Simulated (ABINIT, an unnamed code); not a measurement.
# B2O3 (Cmc2_1): one start, several treatments of the self-energy

Aim: compare treatments of exchange, screening and correlation for the gap of B2O3 (Cmc2_1).

Calculated with ABINIT 10.8.3; LDA and many-body steps on it, plane waves.

## Step 1: The starting structure

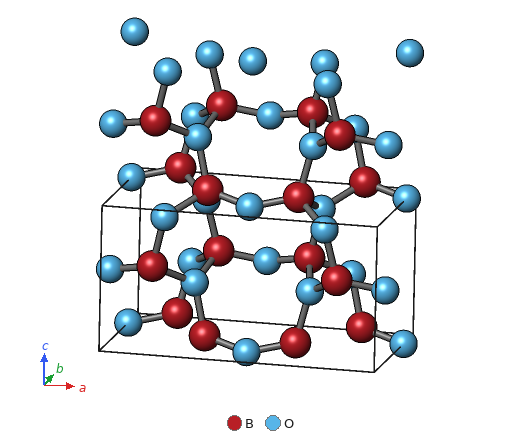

Start, viewed slightly off an axis; boron red, oxygen blue. 1×1×2 cells are drawn. This picture shows the conventional cell, with its axes. Bonds to atoms that aren't drawn are left out. Some periodic images of atoms are drawn too.

The cell and positions are those that the Materials Project relaxed with its own functionals (PBE, PBE+U or r2SCAN), kept fixed.

## Step 2: Empty states on the mesh, 3×3×2 mesh, 159 bands

This step: ABINIT 10.8.3; DFT, LDA, plane waves, norm-conserving pseudopotentials.

The sums over transitions need many empty states on a uniform mesh; this step solves for them.

run.abi

```
acell 3*1.0 Angstrom
rprim 
  3.908652957500 -2.309224812200 0.000000000000
  3.908652957500 2.309224812200 0.000000000000
  0.000000000000 0.000000000000 4.133428500000
ntypat 2
znucl 5 8
natom 10
typat 1 1 1 1 2 2 2 2 2 2
xred 
  0.324448730000 0.005559930000 0.432205470000
  0.675551270000 0.994440070000 0.932205470000
  0.005559930000 0.324448730000 0.932205470000
  0.994440070000 0.675551270000 0.432205470000
  0.245118930000 0.754881070000 0.499814370000
  0.754881070000 0.245118930000 0.999814370000
  0.660523020000 0.921122190000 0.581586350000
  0.339476980000 0.078877810000 0.081586350000
  0.921122190000 0.660523020000 0.081586350000
  0.078877810000 0.339476980000 0.581586350000
pp_dirpath "pseudos"
pseudos "B.upf, O.upf"
ecut 36
ngkpt 3 3 2
nshiftk 1
shiftk 0 0 0
kptopt 1
chksymbreak 0
iscf -2
irdden 1
istwfk *1
nband 159
nbdbuf 14
tolwfr 1e-09
nstep 60
prtvol 0
indata_prefix "in"
outdata_prefix "out"
tmpdata_prefix "tmp"
```

Started as:

```bash
$ OMP_NUM_THREADS=1 mpirun -n 4 abinit run.abi > log
```

Numbers of over 12 decimals in the logs are rounded to 6 here.

Output:

```text
.Version 10.8.3 of ABINIT. v10.8.2 released Aug 2026.

 Symmetries : space group Cm c 2_1 (# 36); Bravais oC (1-face-center ortho.)
[... echo of the input left out ...]
== DATASET  1 ==================================================================
-   mpi_nproc: 4, omp_nthreads: 1 (-1 if OMP is not activated)

--- !DatasetInfo
iteration_state: {dtset: 1, }
dimensions: {natom: 10, nkpt: 8, mband: 159, nsppol: 1, nspinor: 1, nspden: 1, mpw: 5220, }
cutoff_energies: {ecut:  36.0, pawecutdg:  -1.0, }
[...]
2.59338    2.59877    2.61276    2.64114    2.66971    2.68570    2.70913    2.71653
   2.73080    2.73265    2.75720    2.80515    2.83609    2.83799    2.83945    2.84624
   2.85639    2.87891    2.93108    2.93142    2.93397    2.94092    2.96801
 prteigrs : prtvol=0 or 1, do not print more k-points.

== END DATASET(S) ==============================================================
================================================================================

 -outvars: echo values of variables after computation  --------
            nband         159
             nkpt           8
          spgroup          36
 [... the other variables as echoed above ...]

 Calculation completed.
```

Wall time 66 s (4 MPI ranks of Intel Xeon 6975P-C (Granite Rapids), shared host); peak memory 0.47 GiB; 4.4 min of CPU time.

This step gave:

```
gap                                                           : 8.480 eV
k of the valence top                                          : 0, 0, 0.5
k of the conduction bottom                                    : 0, 0, 0
least direct gap                                              : 8.726 eV
k points computed                                             : 8
lowest point of the top converged band, above the valence top : 71.4797 eV
```

On this mesh the gap is 8.480 eV.

The density comes from a self-consistent run that is not shown.

## Step 3: Screening, 3×3×2 mesh, 73 bands, screening to 114.3 eV

The RPA dielectric matrix is built and inverted for each q.

This step: RPA screening on LDA, plane waves, norm-conserving pseudopotentials.

Changes to run.abi since step 2:

```diff
@@ -28,10 +28,11 @@
 chksymbreak 0
-iscf -2
-irdden 1
 istwfk *1
-nband 159
-nbdbuf 14
-tolwfr 1e-09
-nstep 60
-prtvol 0
+occopt 1
+irdwfk 1
+optdriver 3
+nband 73
+ecuteps 4.2
+inclvkb 2
+awtr 1
+symchi 1
 indata_prefix "in"
```

Output:

```text
.Version 10.8.3 of ABINIT. v10.8.2 released Aug 2026.

 Symmetries : space group Cm c 2_1 (# 36); Bravais oC (1-face-center ortho.)
[... echo of the input left out ...]
== DATASET  1 ==================================================================
-   mpi_nproc: 4, omp_nthreads: 1 (-1 if OMP is not activated)

--- !DatasetInfo
iteration_state: {dtset: 1, }
dimensions: {natom: 10, nkpt: 8, mband: 73, nsppol: 1, nspinor: 1, nspden: 1, mpw: 5220, }
cutoff_energies: {ecut:  36.0, pawecutdg:  -1.0, }
electrons: {nelect:   4.80000000E+01, charge:   0.00000000E+00, occopt:   1.00000000E+00, tsmear:   1.00000000E-02, }

 SCREENING: Calculation of the susceptibility and dielectric matrices

 Based on a program developped by R.W. Godby, V. Olevano, G. Onida, and L. Reining.
 Incorporated in ABINIT by V. Olevano, G.-M. Rignanese, and M. Torrent.
.Using double precision arithmetic ; gwpc =  8

[... cell and pseudopotentials left out ...]
--------------------------------------------------------------------------------

 ==== K-mesh for the wavefunctions ====
 Number of points in the irreducible wedge :     8
[... list of points left out ...]
 Together with  4 symmetry operations and time-reversal symmetry
 yields    18 points in the full Brillouin Zone.

 ==== Q-mesh for the screening function ====
 Number of points in the irreducible wedge :     8
[... list of points left out ...]
 Together with  4 symmetry operations and time-reversal symmetry
 yields    18 points in the full Brillouin Zone.

 setmesh: FFT mesh size selected  =    32x   32x   30
          total number of points  =        30720

 vcoul_init : cutoff-mode = AUXILIARY_FUNCTION
 q-points for optical limit:   1
     1)      0.000010    0.000020    0.000030

- screening: taking advantage of time-reversal symmetry
- Maximum band index for partially occupied states nbvw = 24
- Remaining bands to be divided among processors   nbcw = 49
- Number of bands treated by each node ~12

 Number of electrons calculated from density =   48.0000; Expected =   48.0000
 average of density, n =  0.095326
 r_s =    1.3580
 omega_plasma =   29.7825 [eV]

 calculating chi0 at frequencies [eV] :
  1    0.000000E+00    0.000000E+00
  2    0.000000E+00    2.978249E+01

--------------------------------------------------------------------------------
  q-point number  1        q = ( 0.000000, 0.000000, 0.000000) [r.l.u.]
--------------------------------------------------------------------------------
[... chi0 elements left out ...]
 For q-point:  0.000010 0.000020 0.000030
  dielectric constant =   2.9176
  dielectric constant without local fields =   3.0609

  Average fulfillment of the sum rule on Im[epsilon] for q-point    1 :     37.73  [%]
[... wings left out ...]
  q-point number  2        q = ( 0.333333, 0.000000, 0.000000) [r.l.u.]
--------------------------------------------------------------------------------
[... chi0 elements left out ...]
  Average fulfillment of the sum rule on Im[epsilon] for q-point    2 :     50.91  [%]

 [... 6 further q-points ...]
```

Wall time 43 s (4 MPI ranks); peak memory 1.1 GiB; 2.9 min of CPU time.

Numbers from this step:

- ε∞ with local fields, on this mesh, along the program's q direction: 2.918
- the same without local fields: 3.061
- plasma frequency: 29.78 eV
- plane waves in the screening matrix: 201

Local fields lower ε∞ by 5 %. On a Γ-centred mesh this coarse the value itself is usually too large, while a short band sum pulls it down.

## Step 4: G0W0, Godby-Needs plasmon pole

The self-energy is evaluated for the states that the input lists, and the levels follow from it, in one-shot runs by the linearised quasiparticle equation.

This step: G0W0 on LDA, plane waves, norm-conserving pseudopotentials.

Changes to run.abi since step 3:

```diff
@@ -31,8 +31,17 @@
 irdwfk 1
-optdriver 3
+optdriver 4
 nband 73
+gwcalctyp 0
+ecutsigx 36
+symsigma 1
+nkptgw 2
+kptgw 
+  0.0000000000 0.0000000000 0.5000000000
+  0.0000000000 0.0000000000 0.0000000000
+bdgw 
+  23 26
+  23 26
 ecuteps 4.2
-inclvkb 2
-awtr 1
-symchi 1
+irdscr 1
+ppmodel 1
 indata_prefix "in"
```

Output:

```text
.Version 10.8.3 of ABINIT. v10.8.2 released Aug 2026.

 Symmetries : space group Cm c 2_1 (# 36); Bravais oC (1-face-center ortho.)
[... echo of the input left out ...]
== DATASET  1 ==================================================================
-   mpi_nproc: 4, omp_nthreads: 1 (-1 if OMP is not activated)

--- !DatasetInfo
iteration_state: {dtset: 1, }
dimensions: {natom: 10, nkpt: 8, mband: 73, nsppol: 1, nspinor: 1, nspden: 1, mpw: 5220, }
cutoff_energies: {ecut:  36.0, pawecutdg:  -1.0, }
electrons: {nelect:   4.80000000E+01, charge:   0.00000000E+00, occopt:   1.00000000E+00, tsmear:   1.00000000E-02, }

 SIGMA: Calculation of the GW corrections

 Based on a program developped by R.W. Godby, V. Olevano, G. Onida, and L. Reining.
 Incorporated in ABINIT by V. Olevano, G.-M. Rignanese, and M. Torrent.
.Using double precision arithmetic ; gwpc =  8

[... cell and pseudopotentials left out ...]
--------------------------------------------------------------------------------

 ==== K-mesh for the wavefunctions ====
 Number of points in the irreducible wedge :     8
[... list of points left out ...]
 Together with  4 symmetry operations and time-reversal symmetry
 yields    18 points in the full Brillouin Zone.

 ==== Q-mesh for screening function ====
 Number of points in the irreducible wedge :     8
[... list of points left out ...]
 Together with  4 symmetry operations and time-reversal symmetry
 yields    18 points in the full Brillouin Zone.

 vcoul_init : cutoff-mode = AUXILIARY_FUNCTION
 q-points for optical limit:   1
     1)      0.000010    0.000020    0.000030
 setmesh: FFT mesh size selected  =    54x   54x   48
          total number of points  =       139968

 Number of electrons calculated from density =   48.0000; Expected =   48.0000
 average of density, n =  0.095326
 r_s =    1.3580
 omega_plasma =   29.7825 [eV]

 === KS Band Gaps ===
  >>>> For spin  1
   Minimum direct gap =   8.7260 [eV], located at k-point      :   0.0000  0.0000  0.0000
   Fundamental gap    =   8.4803 [eV], Top of valence bands at :   0.0000  0.0000  0.5000
                                       Bottom of conduction at :   0.0000  0.0000  0.0000
 SIGMA fundamental parameters:
 PLASMON POLE MODEL  1
 number of plane-waves for SigmaX                 5217
 number of plane-waves for SigmaC and W            201
 number of plane-waves for wavefunctions          5217
 number of bands                                    73
 number of independent spin polarizations            1
 number of spinorial components                      1
 number of k-points in IBZ                           8
 number of q-points in IBZ                           8
 number of symmetry operations                       4
 number of k-points in BZ                           18
 number of q-points in BZ                           18
 number of frequencies for dSigma/dE                 9
 frequency step for dSigma/dE [eV]                0.25
 number of omega for Sigma on real axis              0
 max omega for Sigma on real axis  [eV]           0.00
 zcut for avoiding poles [eV]                     0.10

 EPSILON^-1 parameters (SCR file):
 dimension of the eps^-1 matrix on file            201
 dimension of the eps^-1 matrix used               201
 number of plane-waves for wavefunctions          5217
 number of bands                                    73
 number of q-points in IBZ                           8
 number of frequencies                               2
 number of real frequencies                          1
 number of imag frequencies                          1

 matrix elements of self-energy operator (all in [eV])

 Perturbative Calculation

--- !SelfEnergy_ee
iteration_state: {dtset: 1, }
kpoint     : [   0.000,    0.000,    0.500, ]
spin       : 1
KS_gap     :    8.902
QP_gap     :   12.299
Delta_QP_KS:    3.396
data: !SigmaeeData |
     Band     E0 <VxcDFT>   SigX SigC(E0)      Z dSigC/dE  Sig(E)    E-E0       E
       23   2.829 -20.333 -26.297   4.862   0.826  -0.210 -21.244  -0.910   1.919
       24   2.829 -20.333 -26.297   4.862   0.826  -0.210 -21.244  -0.910   1.919
       25  11.732 -14.103  -7.502  -3.717   0.862  -0.160 -11.618   2.486  14.217
       26  11.732 -14.103  -7.502  -3.717   0.862  -0.160 -11.618   2.486  14.217

--- !SelfEnergy_ee
iteration_state: {dtset: 1, }
kpoint     : [   0.000,    0.000,    0.000, ]
spin       : 1
KS_gap     :    8.726
QP_gap     :   11.530
Delta_QP_KS:    2.804
data: !SigmaeeData |
     Band     E0 <VxcDFT>   SigX SigC(E0)      Z dSigC/dE  Sig(E)    E-E0       E
       23   2.556 -19.749 -25.747   4.803   0.827  -0.209 -20.738  -0.989   1.567
       24   2.584 -20.087 -25.786   4.624   0.827  -0.209 -20.976  -0.889   1.694
       25  11.310 -12.945  -7.364  -3.381   0.870  -0.149 -11.031   1.915  13.224
       26  11.836 -13.185  -6.755  -3.448   0.866  -0.154 -10.601   2.583  14.419

== END DATASET(S) ==============================================================
================================================================================

 -outvars: echo values of variables after computation  --------
           etotal      0.0000000000E+00
            nband          73
             nkpt           8
          spgroup          36
 [... the other variables as echoed above ...]

 Calculation completed.
```

Wall time 5.8 s (4 MPI ranks); peak memory 1 GiB.

Numbers from this step:

| Item | Value |
| --- | --- |
| G0W0 gap on the points computed | 11.30 eV |
| starting gap on the mesh | 8.480 eV |
| k of the valence top | 0, 0, 0.5 |
| k of the conduction bottom | 0, 0, 0 |
| Z at the valence top | 0.826 |
| Z at the conduction bottom | 0.87 |
| least direct G0W0 gap on the computed points | 11.53 eV |

The gap on the mesh goes from 8.48 eV to 11.30 eV, a correction of +2.82 eV.

## Step 5: G0W0, von der Linden-Horsch plasmon pole

Changes to run.abi since step 4:

```diff
@@ -45,3 +45,3 @@
 irdscr 1
-ppmodel 1
+ppmodel 3
 indata_prefix "in"
```

Output:

```text
.Version 10.8.3 of ABINIT. v10.8.2 released Aug 2026.

 Symmetries : space group Cm c 2_1 (# 36); Bravais oC (1-face-center ortho.)
[... echo of the input left out ...]
== DATASET  1 ==================================================================
-   mpi_nproc: 4, omp_nthreads: 1 (-1 if OMP is not activated)

--- !DatasetInfo
iteration_state: {dtset: 1, }
dimensions: {natom: 10, nkpt: 8, mband: 73, nsppol: 1, nspinor: 1, nspden: 1, mpw: 5220, }
cutoff_energies: {ecut:  36.0, pawecutdg:  -1.0, }
electrons: {nelect:   4.80000000E+01, charge:   0.00000000E+00, occopt:   1.00000000E+00, tsmear:   1.00000000E-02, }

 SIGMA: Calculation of the GW corrections

 Based on a program developped by R.W. Godby, V. Olevano, G. Onida, and L. Reining.
 Incorporated in ABINIT by V. Olevano, G.-M. Rignanese, and M. Torrent.
.Using double precision arithmetic ; gwpc =  8

[... cell and pseudopotentials left out ...]
--------------------------------------------------------------------------------

 ==== K-mesh for the wavefunctions ====
 Number of points in the irreducible wedge :     8
[... list of points left out ...]
 Together with  4 symmetry operations and time-reversal symmetry
 yields    18 points in the full Brillouin Zone.

 ==== Q-mesh for screening function ====
 Number of points in the irreducible wedge :     8
[... list of points left out ...]
 Together with  4 symmetry operations and time-reversal symmetry
 yields    18 points in the full Brillouin Zone.

 vcoul_init : cutoff-mode = AUXILIARY_FUNCTION
 q-points for optical limit:   1
     1)      0.000010    0.000020    0.000030
 setmesh: FFT mesh size selected  =    54x   54x   48
          total number of points  =       139968

 Number of electrons calculated from density =   48.0000; Expected =   48.0000
[...]
number of omega for Sigma on real axis              0
 max omega for Sigma on real axis  [eV]           0.00
 zcut for avoiding poles [eV]                     0.10

 EPSILON^-1 parameters (SCR file):
 dimension of the eps^-1 matrix on file            201
 dimension of the eps^-1 matrix used               201
 number of plane-waves for wavefunctions          5217
 number of bands                                    73
 number of q-points in IBZ                           8
 number of frequencies                               2
 number of real frequencies                          1
 number of imag frequencies                          1

 matrix elements of self-energy operator (all in [eV])

 Perturbative Calculation

--- !SelfEnergy_ee
iteration_state: {dtset: 1, }
kpoint     : [   0.000,    0.000,    0.500, ]
spin       : 1
KS_gap     :    8.902
QP_gap     :   12.463
Delta_QP_KS:    3.560
data: !SigmaeeData |
     Band     E0 <VxcDFT>   SigX SigC(E0)      Z dSigC/dE  Sig(E)    E-E0       E
       23   2.829 -20.333 -26.297   4.836   0.884  -0.132 -21.330  -0.997   1.833
       24   2.829 -20.333 -26.297   4.836   0.884  -0.132 -21.330  -0.997   1.832
       25  11.732 -14.103  -7.502  -3.780   0.909  -0.101 -11.540   2.563  14.295
[...]
--- !SelfEnergy_ee
iteration_state: {dtset: 1, }
kpoint     : [   0.000,    0.000,    0.000, ]
spin       : 1
KS_gap     :    8.726
QP_gap     :   11.650
Delta_QP_KS:    2.924
data: !SigmaeeData |
     Band     E0 <VxcDFT>   SigX SigC(E0)      Z dSigC/dE  Sig(E)    E-E0       E
[...]
25  11.310 -12.945  -7.364  -3.468   0.915  -0.093 -11.011   1.934  13.244
       26  11.836 -13.185  -6.755  -3.524   0.912  -0.096 -10.533   2.652  14.488

== END DATASET(S) ==============================================================
================================================================================

 -outvars: echo values of variables after computation  --------
           etotal      0.0000000000E+00
            nband          73
             nkpt           8
          spgroup          36
 [... the other variables as echoed above ...]

 Calculation completed.
```

Wall time 5.8 s (4 MPI ranks); peak memory 0.8 GiB; 22 s of CPU time.

This step gave:

* G0W0 gap on the points computed: 11.41 eV
* starting gap on the mesh: 8.480 eV
* k of the valence top: 0, 0, 0.5
* k of the conduction bottom: 0, 0, 0
* Z at the valence top: 0.884
* Z at the conduction bottom: 0.915
* least direct G0W0 gap on the computed points: 11.65 eV

Against G0W0 in ABINIT (3×3×2 mesh, 73 bands, screening to 114.3 eV, Godby-Needs plasmon pole), the gap moves by +0.106 eV.

## Step 6: G0W0, Engel-Farid plasmon pole

Changes to run.abi since step 5:

```diff
@@ -45,3 +45,3 @@
 irdscr 1
-ppmodel 3
+ppmodel 4
 indata_prefix "in"
```

Output:

```text
.Version 10.8.3 of ABINIT. v10.8.2 released Aug 2026.

 Symmetries : space group Cm c 2_1 (# 36); Bravais oC (1-face-center ortho.)
[... echo of the input left out ...]
== DATASET  1 ==================================================================
-   mpi_nproc: 4, omp_nthreads: 1 (-1 if OMP is not activated)

--- !DatasetInfo
iteration_state: {dtset: 1, }
dimensions: {natom: 10, nkpt: 8, mband: 73, nsppol: 1, nspinor: 1, nspden: 1, mpw: 5220, }
cutoff_energies: {ecut:  36.0, pawecutdg:  -1.0, }
[...]
Band     E0 <VxcDFT>   SigX SigC(E0)      Z dSigC/dE  Sig(E)    E-E0       E
[...]
25  11.310 -12.945  -7.364  -3.421   0.885  -0.130 -11.033   1.913  13.222
       26  11.836 -13.185  -6.755  -3.467   0.881  -0.134 -10.573   2.612  14.448

== END DATASET(S) ==============================================================
================================================================================

 -outvars: echo values of variables after computation  --------
           etotal      0.0000000000E+00
            nband          73
             nkpt           8
          spgroup          36
 [... the other variables as echoed above ...]

 Calculation completed.
```

It took 4.2 s on 4 MPI ranks; peak memory 1 GiB.

Numbers from this step:

```yaml
g0w0_gap_on_the_points_computed: 11.32 eV
starting_gap_on_the_mesh: 8.480 eV
k_of_the_valence_top: 0, 0, 0.5
k_of_the_conduction_bottom: 0, 0, 0
least_direct_g0w0_gap_on_the_computed_points: 11.55 eV
```

Against G0W0 in ABINIT (3×3×2 mesh, 73 bands, screening to 114.3 eV, Godby-Needs plasmon pole), the gap moves by +0.017 eV.

[end of part 1 of 2]

[Paths, hosts, dates, memory and timing lines, banners, echoed tables and standing remarks are left out of the program output.]

[Logs are printed without paths, hosts, clocks, repeated set-up lines and the standing remarks that a program may print on its own settings, such as how far it seeks lower states.]

[Runs of the session that timed out or met a known fault of the program may be left out.]

[Hosts, paths, dates, database ids (printed as entryN), source tags and the programs' standing remarks are cut or masked in the printed files.]

[G0W0 gaps are taken among the corrected bands and points alone; a level outside them can change the order at an edge.]

[Where the unnamed code stands beside ABINIT at settings called matched, ABINIT's density can come from a denser mesh and the files from another edition; pairs whose starting gaps differed by over 0.03 eV were left out, so agreement reads better than it is.]
